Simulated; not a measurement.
# Na_Zn-H in ZnO (P6_3mc), charge 0

Wanted: the geometry of Na_Zn-H at charge 0 in ZnO (P6_3mc), and the states that it brings. We take a cell of 96 host atoms with 1 Na put on a site of the host and 1 H added.

Method: plane-wave PAW DFT, PBE; relaxation and single points of a defect supercell.

## (1) Starting point

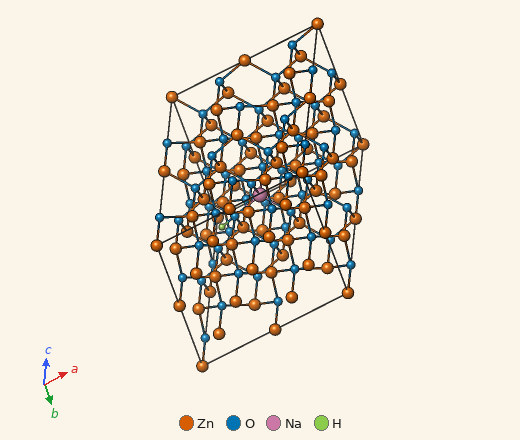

Start, viewed from a free direction; zinc orange, oxygen blue, sodium pink, hydrogen green. Some periodic images of atoms are drawn too.

The cell holds 97 atoms: 47 Zn, 48 O, 1 Na and 1 H. Cell: a = 11.360 Å, b = 11.360 Å, c = 10.586 Å, α = 90.0°, β = 90.0°, γ = 120.0°. It derives from ZnO (space group P6_3mc). Nearest the centre at fractional (0.500, 0.333, 0.499): Na52 at 0.00 Å, O83 at 2.00 Å, O12 at 2.00 Å, O58 at 2.00 Å, O67 at 2.01 Å, H97 at 3.01 Å, Zn74 at 3.25 Å, Zn3 at 3.25 Å.

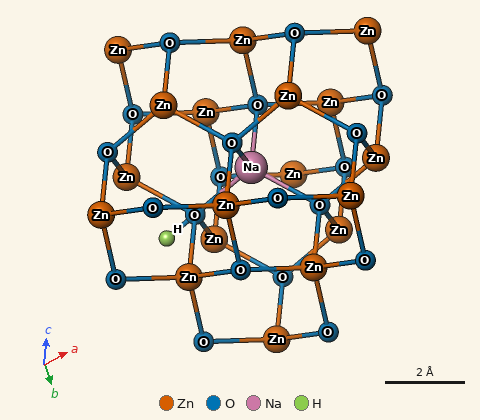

The atoms within 5 Å of the centre.

Screening for the image-charge correction: ε∞ = (5.21, 5.21, 5.27), ε0 = (10.55, 10.55, 11.59), computed on the host (DFPT, PBE).

The cell's shortest repeat is 10.6 Å.

Spin is on, and the cell's moment is fixed at 2 μB.

## (2) Relaxation, PBE

Each atom starts 0.05 Å or so off its site in a random direction: a symmetric start keeps its symmetry, and would miss off-centre moves and Jahn–Teller distortions. Forces are taken at the zone centre alone. The moment is locked at 2 μB to get this spin state; other moments, where tried, are runs of their own.

q0_M2.relax_smeared/input.yaml reads:

```yaml
crystal:
  lattice:
    - [9.83804582, 5.67999829, 0.0]
    - [-9.83804572, 5.67999846, 0.0]
    - [0.0, 0.0, 10.58613899]
  atoms:
    - { symbol: Zn, position: [0.0, 0.16666667, 0.24922452] }
    - { symbol: Zn, position: [0.16666667, 0.0, 0.24922452] }
    - { symbol: Zn, position: [0.33333333, 0.33333333, 0.24922452] }
[... 1 atom line left out ...]
    - { symbol: Zn, position: [0.16666667, 0.16666667, 0.49922452] }
    - { symbol: Zn, position: [0.33333333, 0.0, 0.49922452] }
[... 1 atom line left out ...]
    - { symbol: O, position: [0.16666667, 0.16666667, 0.18877548] }
    - { symbol: O, position: [0.33333333, 0.0, 0.18877548] }
    - { symbol: O, position: [0.0, 0.16666667, 0.43877548] }
    - { symbol: O, position: [0.16666667, 0.0, 0.43877548] }
    - { symbol: O, position: [0.33333333, 0.33333333, 0.43877548] }
[... 1 atom line left out ...]
    - { symbol: Zn, position: [0.16666667, 0.0, 0.74922452] }
    - { symbol: Zn, position: [0.33333333, 0.33333333, 0.74922452] }
[... 4 atom lines left out ...]
    - { symbol: O, position: [0.16666667, 0.16666667, 0.68877548] }
    - { symbol: O, position: [0.33333333, 0.0, 0.68877548] }
[... 2 atom lines left out ...]
    - { symbol: O, position: [0.33333333, 0.33333333, 0.93877548] }
[... 5 atom lines left out ...]
    - { symbol: Zn, position: [0.33333333, 0.5, 0.49922452] }
[... 2 atom lines left out ...]
    - { symbol: O, position: [0.33333333, 0.5, 0.18877548] }
    - { symbol: O, position: [0.0, 0.66666667, 0.43877548] }
[... 10 atom lines left out ...]
    - { symbol: O, position: [0.33333333, 0.5, 0.68877548] }
[... 3 atom lines left out ...]
    - { symbol: Zn, position: [0.5, 0.16666667, 0.24922452] }
[... 1 atom line left out ...]
    - { symbol: Zn, position: [0.83333333, 0.33333333, 0.24922452] }
    - { symbol: Na, position: [0.5, 0.33333333, 0.49922452] }
    - { symbol: Zn, position: [0.66666667, 0.16666667, 0.49922452] }
[... 1 atom line left out ...]
    - { symbol: O, position: [0.5, 0.33333333, 0.18877548] }
    - { symbol: O, position: [0.66666667, 0.16666667, 0.18877548] }
[... 1 atom line left out ...]
    - { symbol: O, position: [0.5, 0.16666667, 0.43877548] }
[... 1 atom line left out ...]
    - { symbol: O, position: [0.83333333, 0.33333333, 0.43877548] }
    - { symbol: Zn, position: [0.5, 0.16666667, 0.74922452] }
[... 1 atom line left out ...]
    - { symbol: Zn, position: [0.83333333, 0.33333333, 0.74922452] }
[... 3 atom lines left out ...]
    - { symbol: O, position: [0.5, 0.33333333, 0.68877548] }
    - { symbol: O, position: [0.66666667, 0.16666667, 0.68877548] }
[... 1 atom line left out ...]
    - { symbol: O, position: [0.5, 0.16666667, 0.93877548] }
[... 2 atom lines left out ...]
    - { symbol: Zn, position: [0.5, 0.66666667, 0.24922452] }
    - { symbol: Zn, position: [0.66666667, 0.5, 0.24922452] }
[... 2 atom lines left out ...]
    - { symbol: Zn, position: [0.66666667, 0.66666667, 0.49922452] }
    - { symbol: Zn, position: [0.83333333, 0.5, 0.49922452] }
[... 1 atom line left out ...]
    - { symbol: O, position: [0.66666667, 0.66666667, 0.18877548] }
    - { symbol: O, position: [0.83333333, 0.5, 0.18877548] }
    - { symbol: O, position: [0.5, 0.66666667, 0.43877548] }
    - { symbol: O, position: [0.66666667, 0.5, 0.43877548] }
[... 1 atom line left out ...]
    - { symbol: Zn, position: [0.5, 0.66666667, 0.74922452] }
    - { symbol: Zn, position: [0.66666667, 0.5, 0.74922452] }
[... 5 atom lines left out ...]
    - { symbol: O, position: [0.66666667, 0.66666667, 0.68877548] }
    - { symbol: O, position: [0.83333333, 0.5, 0.68877548] }
[... 1 atom line left out ...]
    - { symbol: O, position: [0.66666667, 0.5, 0.93877548] }
[... 1 atom line left out ...]
    - { symbol: H, position: [0.248679, 0.333334, 0.407979] }
  host:
    repeats: [2, 2, 2]
    atoms:
      - { symbol: Zn, position: [0.0, 0.33333333, 0.49844904] }
      - { symbol: Zn, position: [0.33333333, 0.0, 0.49844904] }
      # ... 10 more atoms of the perfect host
basis:
  ecutwfc: 420
  xc_grid: 2
hamiltonian:
  xc: pbe
kpoints:
  mp_grid: { grid: [1, 1, 1] }
magnetization:
  spin_polarized: true
  initial_magnetization: 2
  spin_locking: { lock_magnetization: hard }
scf:
  occupations: { method: fermi_dirac, width: 0.01 }
  max_iter: 60
output:
  forces: true
  charged_corrections:
    epsilon: [5.21, 5.21, 5.27]
    static_epsilon: [10.55, 10.55, 11.59]
    defect_position: [0.5, 0.333333, 0.499225]
relax:
  f_tol: 0.01
  max_steps: 80
  random_displacement: { amplitude: 0.05, seed: 4042 }
checkpoint:
  write: "../q0_M2.relax_smeared.run"
  compress: false
  write_wavefunctions: true
  write_every: 100000
```

On the command line:

```sh
dft run input.yaml --threads 4 --pin off --max-ram 7536MiB --backend cpu --events-out ev --progress --plain --runs-dir out
```

Numbers of over 12 decimals in the logs are rounded to 6 here.

The log of the run:

```text
[... repeated set-up lines and file paths are left out, and long positions are rounded to six places ...]
Engine: dft, aarch64-unknown-linux-gnu
Pseudopotentials: kind: paw
Pseudopotential: Zn, paw, valence charge 12, recommended cutoff 420 eV (normal), Zn.paw
Pseudopotential: O, paw, valence charge 6, recommended cutoff 420 eV (normal), O.paw
Pseudopotential: Na, paw, valence charge 9, recommended cutoff 420 eV (normal), Na.paw
Pseudopotential: H, paw, valence charge 1, recommended cutoff 420 eV (normal), H.paw
Functional definition: PBE
  parameter kappa = 0.804
  parameter beta = 0.066725
  exchange = pbe_x(kappa = kappa, mu = beta*pi^2/3)
  correlation = pbe_c(beta = beta)
Crystal: 97 atoms, lattice volume = 1183.109 Å³
Basis set: ecut = 420 eV, 23045 PW (Γ), exchange–correlation on 160×160×144 points (8 copies of the dense FFT grid, shifted against one another)
Bands: 529, of which v1, the nominal top of the filled ones, is band 431 counted from 1 (430 counted from 0)
Symmetry: 1 space group operations
k-points: 1
Non-local potential: Zn, projectors of the file, l = 0: 2, l = 1: 2, l = 2: 3, l = 3: 1
Non-local potential: O, projectors of the file, l = 0: 2, l = 1: 2, l = 2: 1
Non-local potential: Na, projectors of the file, l = 0: 3, l = 1: 2, l = 2: 1
Non-local potential: H, projectors of the file, l = 0: 2, l = 1: 1
PAW form: soft (Blöchl's): semilocal exchange-correlation on the pseudo side does not see the compensation charge
PAW one-centre angular grid: Zn, 590 points (default); XC on 64 Gauss nodes
PAW one-centre angular grid: O, 110 points (default); XC on 64 Gauss nodes
PAW one-centre angular grid: Na, 110 points (default); XC on 64 Gauss nodes
PAW one-centre angular grid: H, 110 points (default); XC on 64 Gauss nodes
Initial density: superposition of atomic densities (chi_scale 0.1, normalization cell, long waves kept (reshape's long-wave potential 0.06 eV rms))
Starting moments: Σ|m| = 2 μB on 97 of 97 sites
Initial wavefunctions: pseudopotential atomic-orbital guess
Functional: x = pbe(κ = 0.804, μ = 0.219515), c = pbe(β = 0.066725)
SCF iter   1: F=—  HF=-184770.936308 eV  |F-HF|=—  |Δ(HF+E_count)|=         —  Δρ=5.18e-2 (↑4.87e-2 ↓5.18e-2)  dr2=6.72e1  dr2_m=3.42e-2  M=2.000 μB ∫|m|=2.000 μB  β_m=0.30  ethr=3.10e-3  ⟨swp⟩=5.0  Hψ=4230  notcnv=0  defer=54
preconditioner: auto → Kerker (q_TF=auto, 2.588 Å⁻¹)  [metal: Δε(μ)=0.012 eV  Ē_g=13.792 eV  σ=0.010 eV  W_gap=0.30  n_scr=332 (ndim 8)  ℏωp=31.7 eV  f_vac=0.001  D(μ)=53.97/eV (n_scr^D=464)]
spin=Collinear: Kerker preconditioning applied to the charge; magnetization (m = ρ↑ − ρ↓) channel mixes plain (no charge-response kernel on spin).
SCF iter   2: F=—  HF=-184755.639805 eV  |F-HF|=—  |Δ(HF+E_count)|=    1.53e1  Δρ=2.91e-2 (↑2.72e-2 ↓2.91e-2)  dr2=2.50e1  dr2_m=1.45e-2  M=2.000 μB ∫|m|=2.000 μB  β_m=0.44  ethr=3.10e-3  ⟨swp⟩=2.0  Hψ=1992  notcnv=0  defer=178
SCF iter   3: F=—  HF=-184748.646855 eV  |F-HF|=—  |Δ(HF+E_count)|=    6.99e0  Δρ=1.11e-2 (↑1.05e-2 ↓1.11e-2)  dr2=5.96e0  dr2_m=1.89e-3  M=2.000 μB ∫|m|=2.002 μB  β_m=0.56  ethr=2.91e-3  ⟨swp⟩=2.0  Hψ=2091  notcnv=0  defer=178
SCF iter   4: F=—  HF=-184747.158995 eV  |F-HF|=—  |Δ(HF+E_count)|=    1.49e0  Δρ=3.64e-3 (↑3.55e-3 ↓3.64e-3)  dr2=1.17e0  dr2_m=3.53e-4  M=2.000 μB ∫|m|=2.005 μB  β_m=0.78  ethr=6.92e-4  ⟨swp⟩=2.0  Hψ=1756  notcnv=0  defer=178
SCF iter   5: F=—  HF=-184747.339454 eV  |F-HF|=—  |Δ(HF+E_count)|=   1.80e-1  Δρ=2.17e-3 (↑1.64e-3 ↓2.17e-3)  dr2=2.83e-1  dr2_m=2.60e-3  M=2.000 μB ∫|m|=2.006 μB  β_m=0.74  ethr=1.36e-4  ⟨swp⟩=2.0  Hψ=2094  notcnv=0  defer=178
SCF iter   6: F=—  HF=-184747.318001 eV  |F-HF|=—  |Δ(HF+E_count)|=   2.15e-2  Δρ=1.04e-3 (↑9.41e-4 ↓1.04e-3)  dr2=2.01e-1  dr2_m=1.68e-4  M=2.000 μB ∫|m|=2.006 μB  β_m=0.77  ethr=3.28e-5  ⟨swp⟩=2.0  Hψ=1760  notcnv=0  defer=178
SCF iter   7: F=—  HF=-184747.308991 eV  |F-HF|=—  |Δ(HF+E_count)|=   9.01e-3  Δρ=7.94e-4 (↑5.04e-4 ↓7.94e-4)  dr2=6.46e-2  dr2_m=8.21e-4  M=2.000 μB ∫|m|=2.007 μB  β_m=0.80  ethr=2.33e-5  ⟨swp⟩=2.0  Hψ=1760  notcnv=0  defer=178
SCF iter   8: F=—  HF=-184747.299570 eV  |F-HF|=—  |Δ(HF+E_count)|=   9.42e-3  Δρ=5.56e-4 (↑4.08e-4 ↓5.56e-4)  dr2=2.29e-2  dr2_m=1.87e-4  M=2.000 μB ∫|m|=2.008 μB  β_m=0.74  ethr=7.50e-6  ⟨swp⟩=2.0  Hψ=1760  notcnv=0  defer=178
SCF iter   9: F=—  HF=-184747.296424 eV  |F-HF|=—  |Δ(HF+E_count)|=   3.15e-3  Δρ=3.37e-4 (↑2.61e-4 ↓3.37e-4)  dr2=1.01e-2  dr2_m=1.09e-4  M=2.000 μB ∫|m|=2.009 μB  β_m=0.75  ethr=2.65e-6  ⟨swp⟩=2.0  Hψ=1662  notcnv=0  defer=178
SCF iter  10: F=—  HF=-184747.296558 eV  |F-HF|=—  |Δ(HF+E_count)|=   1.34e-4  Δρ=1.72e-4 (↑1.53e-4 ↓1.72e-4)  dr2=3.00e-3  dr2_m=1.05e-5  M=2.000 μB ∫|m|=2.010 μB  β_m=0.72  ethr=1.17e-6  ⟨swp⟩=2.0  Hψ=1760  notcnv=0  defer=178
SCF iter  11: F=—  HF=-184747.296815 eV  |F-HF|=—  |Δ(HF+E_count)|=   2.57e-4  Δρ=1.13e-4 (↑1.00e-4 ↓1.13e-4)  dr2=1.05e-3  dr2_m=7.43e-6  M=2.000 μB ∫|m|=2.010 μB  β_m=0.67  ethr=3.48e-7  ⟨swp⟩=2.0  Hψ=1746  notcnv=0  defer=178
SCF iter  12: F=—  HF=-184747.298093 eV  |F-HF|=—  |Δ(HF+E_count)|=   1.28e-3  Δρ=6.68e-5 (↑5.28e-5 ↓6.68e-5)  dr2=4.84e-4  dr2_m=7.27e-6  M=2.000 μB ∫|m|=2.010 μB  β_m=0.75  ethr=1.22e-7  ⟨swp⟩=2.0  Hψ=1806  notcnv=0  defer=178
SCF iter  13: F=—  HF=-184747.298103 eV  |F-HF|=—  |Δ(HF+E_count)|=   1.05e-5  Δρ=4.10e-5 (↑4.08e-5 ↓4.10e-5)  dr2=1.74e-4  dr2_m=1.46e-7  M=2.000 μB ∫|m|=2.010 μB  β_m=0.70  ethr=5.61e-8  ⟨swp⟩=2.0  Hψ=1781  notcnv=0  defer=178
SCF iter  14: F=—  HF=-184747.298074 eV  |F-HF|=—  |Δ(HF+E_count)|=   2.91e-5  Δρ=1.79e-5 (↑1.57e-5 ↓1.79e-5)  dr2=4.96e-5  dr2_m=1.01e-7  M=2.000 μB ∫|m|=2.010 μB  β_m=0.78  ethr=2.02e-8  ⟨swp⟩=2.0  Hψ=1638  notcnv=0  defer=178
SCF iter  15: F=—  HF=-184747.298071 eV  |F-HF|=—  |Δ(HF+E_count)|=   3.33e-6  Δρ=1.48e-5 (↑1.28e-5 ↓1.48e-5)  dr2=2.12e-5  dr2_m=6.12e-8  M=2.000 μB ∫|m|=2.010 μB  β_m=0.76  ethr=5.76e-9  ⟨swp⟩=2.0  Hψ=1642  notcnv=0  defer=178
SCF iter  16: F=—  HF=-184747.298071 eV  |F-HF|=—  |Δ(HF+E_count)|=   9.81e-8  Δρ=1.13e-5 (↑8.93e-6 ↓1.13e-5)  dr2=1.00e-5  dr2_m=6.63e-8  M=2.000 μB ∫|m|=2.010 μB  β_m=0.71  ethr=2.46e-9  ⟨swp⟩=2.0  Hψ=1813  notcnv=0  defer=178
SCF iter  17: F=—  HF=-184747.298070 eV  |F-HF|=—  |Δ(HF+E_count)|=   6.99e-7  Δρ=6.38e-6 (↑4.28e-6 ↓6.38e-6)  dr2=2.14e-6  dr2_m=4.34e-8  M=2.000 μB ∫|m|=2.010 μB  β_m=0.83  ethr=2.90e-10  ⟨swp⟩=2.0  Hψ=3558  notcnv=0
SCF iter  18: F=—  HF=-184747.298070 eV  |F-HF|=—  |Δ(HF+E_count)|=   1.63e-8  Δρ=5.83e-6 (↑3.53e-6 ↓5.83e-6)  dr2=1.74e-6  dr2_m=2.61e-8  M=2.000 μB ∫|m|=2.010 μB  β_m=0.70  ethr=2.49e-10  ⟨swp⟩=3.0  Hψ=2693  notcnv=0
SCF iter  19: F=-184747.298070 eV  HF=-184747.298070 eV  |F-HF|=3.16e-7  |Δ(HF+E_count)|=   1.82e-7  Δρ=2.63e-6 (↑1.76e-6 ↓2.63e-6)  dr2=4.57e-7  dr2_m=7.88e-9  M=2.000 μB ∫|m|=2.010 μB  ethr=2.01e-10  ⟨swp⟩=3.0  Hψ=2633  notcnv=0
SCF 1 converged in 19 iterations: F = -184747.298070 eV  dr2 = 4.57e-7
  greatest PAW one-centre occupation: 1.001 electrons in one spin orbital (limit 2), on the Na atom at site 51 (counted from 0), in its partial waves of l = 1
relax step   1: F+E_penalty+E_count = -184747.29806979 eV  Δ(F+E_penalty+E_count) = +0.000e0 eV  max|allowed force component| = 2.230e0 eV/Å  Δτ_max = 0.0000 Å  (19 SCF iters, dr2 threshold 2.50e-6 eV, accepted)
[... the SCF cycles and remarks between the steps are left out from here to the last step ...]
relax step   2: F+E_penalty+E_count = -184749.13014306 eV  Δ(F+E_penalty+E_count) = -1.832e0 eV  max|allowed force component| = 1.550e0 eV/Å  Δτ_max = 0.1332 Å  (9 SCF iters, dr2 threshold 1.00e-4 eV, accepted)
relax step   3: F+E_penalty+E_count = -184750.33082419 eV  Δ(F+E_penalty+E_count) = -1.201e0 eV  max|allowed force component| = 4.235e-1 eV/Å  Δτ_max = 0.1949 Å  (9 SCF iters, dr2 threshold 1.00e-4 eV, accepted)
relax step   4: F+E_penalty+E_count = -184750.43036113 eV  Δ(F+E_penalty+E_count) = -9.954e-2 eV  max|allowed force component| = 8.482e-1 eV/Å  Δτ_max = 0.2000 Å  (10 SCF iters, dr2 threshold 1.34e-5 eV, accepted)
relax step   5: F+E_penalty+E_count = -184750.47287413 eV  Δ(F+E_penalty+E_count) = -4.251e-2 eV  max|allowed force component| = 8.021e-2 eV/Å  Δτ_max = 0.0444 Å  (7 SCF iters, dr2 threshold 5.37e-5 eV, accepted)
relax step   6: F+E_penalty+E_count = -184750.47588714 eV  Δ(F+E_penalty+E_count) = -3.013e-3 eV  max|allowed force component| = 8.549e-3 eV/Å  Δτ_max = 0.0316 Å  (11 SCF iters, dr2 threshold 4.02e-7 eV, accepted)
iter 1 solved again at ethr=1.36e-11 eV; its pass at ethr=3.10e-3 eV (dr2=1.17e-7 eV) is discarded
SCF iter   1: F=—  HF=-184750.475887 eV  |F-HF|=—  |Δ(HF+E_count)|=         —  Δρ=9.92e-7 (↑9.18e-7 ↓9.92e-7)  dr2=1.17e-7  dr2_m=3.97e-10  M=2.000 μB ∫|m|=2.005 μB  β_m=0.30  ethr=1.36e-11  ⟨swp⟩=1.0  Hψ=2940  notcnv=0  defer=178
SCF iter   2: F=-184750.475887 eV  HF=-184750.475887 eV  |F-HF|=6.59e-8  |Δ(HF+E_count)|=   4.89e-9  Δρ=6.69e-7 (↑6.47e-7 ↓6.69e-7)  dr2=9.44e-8  dr2_m=1.92e-10  M=2.000 μB ∫|m|=2.005 μB  ethr=1.16e-11  ⟨swp⟩=2.0  Hψ=2696  notcnv=0
SCF 7 converged in 2 iterations: F = -184750.475887 eV  dr2 = 9.44e-8
relax step   7: F+E_penalty+E_count = -184750.47588716 eV  Δ(F+E_penalty+E_count) = -1.639e-8 eV  max|allowed force component| = 8.547e-3 eV/Å  Δτ_max = 0.0000 Å  (2 SCF iters, accepted)
NSCF: frozen V_eff on 1 k-points
the band table was solved once a step of the walk had ended and its energy, with any forces and stress, was formed, with the checks that follow a solve (3425 applications of the Hamiltonian). They found nothing against the state; [...]
SCF converged after 2 iterations
Magnetization: 2.0000 μB (432.0000 up, 430.0000 down)
Absolute magnetization: 2.0057 μB (∫|ρ↑−ρ↓|, with the PAW one-centre terms)
Spin contamination: 0.0002 ħ² per cell (⟨S²⟩ above its minimum at these occupations)
Per-site moments (μB) at R_I (Å): [(0.00640972, 0.817236), (0.00702955, 0.820287), (0.00583032, 0.801876), [... 94 left out ...]
Free energy (F): -184750.475887 eV
Harris-Foulkes:  -184750.475887 eV  (|F-HF|=6.59e-8)
Internal energy: -184750.462496 eV  (E = F + TS)
E sigma→0 (E₀):  -184750.469191 eV
Entropy (-TS):   -0.013392 eV (-0.138 meV/atom)
Fermi energy:    7.067555 (↑ 8.724428, ↓ 6.685210) eV
--- Per-component energies (eV) ---
  E_band       = 969.334040
  E_kinetic    = 14655.568773
  E_local      = -97201.396094  (includes V_loc(G=0)·N_el)
  E_nonlocal   = 31530.061071
  E_hartree    = 39834.666393
  E_xc         = -9981.790374
  E_vxc        = -6955.012629  (∫ρ·V_xc dr)
  E_paw        = -93953.263620  (= ΣΔE_a)
  E_vpaw       = -20729.320372  (= ΣTr[D̂ρ^β])
  E_aug_tail   = 0.098758  (compensation charges beyond the density's cutoff)
  E_ewald      = -69634.407402
  E_smearing   = -0.013392  (= −TS)
  E_closure    = 0.000000  (closes the sum)
  Σ components = -184750.475887   (vs F -184750.475887, Δ=0.00e0)
--- Forces (eV/Å), atoms counted from 1 ---
  atom   1  Zn     0.00216996     0.00096016     0.00061788
  atom   2  Zn    -0.00020860     0.00074654    -0.00027154
  atom   3  Zn     0.00854743     0.00466468     0.00367070
  [... 8 atoms left out ...]
  atom  12  O     -0.00078292     0.00017748    -0.00122328
  [... 2 atoms left out ...]
  atom  15  Zn     0.00197827    -0.00008502    -0.00142225
  [... 36 atoms left out ...]
  atom  52  Na    -0.00087938    -0.00067981     0.00159128
  [... 5 atoms left out ...]
  atom  58  O     -0.00068862    -0.00031148     0.00150869
  [... 8 atoms left out ...]
  atom  67  O      0.00109642     0.00145637     0.00201849
  [... 6 atoms left out ...]
  atom  74  Zn    -0.00269043    -0.00289362    -0.00024557
  [... 8 atoms left out ...]
  atom  83  O     -0.00016172     0.00032500     0.00259995
  [... 2 atoms left out ...]
  atom  86  Zn    -0.00175936    -0.00149447     0.00121491
  [... 10 atoms left out ...]
  atom  97  H     -0.00431261     0.00062347     0.00308888
  max |Σ_I F_I| component: 7.04e-5 eV/Å
--- Band table (eV) ---
  k-point 0 ↑: bands = ["-42.6136", "-14.6091", "-14.5684", "-14.5657", [... 521 left out ...] "16.1270", "16.1775", "16.5215", "16.6216"]
  k-point 0 ↓: bands = ["-42.6118", "-14.6072", "-14.5657", "-14.5636", [... 521 left out ...] "16.1634", "16.2125", "16.5539", "16.6524"]
--- Relaxed structure (7 steps of the walk, 7 accepted, 0 SCFs on fresh bases) ---
  F+E_penalty+E_count = -184750.47588716 eV   max|allowed force component| = 8.547e-3 eV/Å
  atoms:
    - { symbol: Zn, position: [-0.001301, 0.165057, 0.247691] }
    - { symbol: Zn, position: [0.167768, -0.000791, 0.248508] }
    - { symbol: Zn, position: [0.336577, 0.333663, 0.226679] }
    [... 8 atoms left out ...]
    - { symbol: O, position: [0.295060, 0.333536, 0.424900] }
    [... 2 atoms left out ...]
    - { symbol: Zn, position: [0.334633, 0.333672, 0.755001] }
    [... 36 atoms left out ...]
    - { symbol: Na, position: [0.488751, 0.333620, 0.492875] }
    [... 5 atoms left out ...]
    - { symbol: O, position: [0.498752, 0.152411, 0.432557] }
    [... 8 atoms left out ...]
    - { symbol: O, position: [0.498549, 0.333643, 0.704055] }
    [... 6 atoms left out ...]
    - { symbol: Zn, position: [0.671321, 0.503265, 0.248746] }
    [... 8 atoms left out ...]
    - { symbol: O, position: [0.679945, 0.514850, 0.432528] }
    [... 2 atoms left out ...]
    - { symbol: Zn, position: [0.666045, 0.499076, 0.748466] }
    [... 10 atoms left out ...]
    - { symbol: H, position: [0.211752, 0.333123, 0.399390] }
```

Elapsed: 5.6 min, on 4 threads of Arm Neoverse V1, shared host; peak memory 3.7 GiB; 22 min of CPU time.

[end of part 1 of 2]

[Logs are printed without paths, hosts, clocks, repeated set-up lines and the standing remarks that a program may print on its own settings, such as how far it seeks lower states.]

[Hosts, paths, dates, database ids (printed as entryN), source tags and the programs' standing remarks are cut or masked in the printed files.]

[A defect's name tells the site on which it was built; relaxed atoms can leave that site.]

[For some hosts the program warned that the k-mesh of the response run may be too coarse for force constants and the static dielectric constant; such warnings are not shown here.]
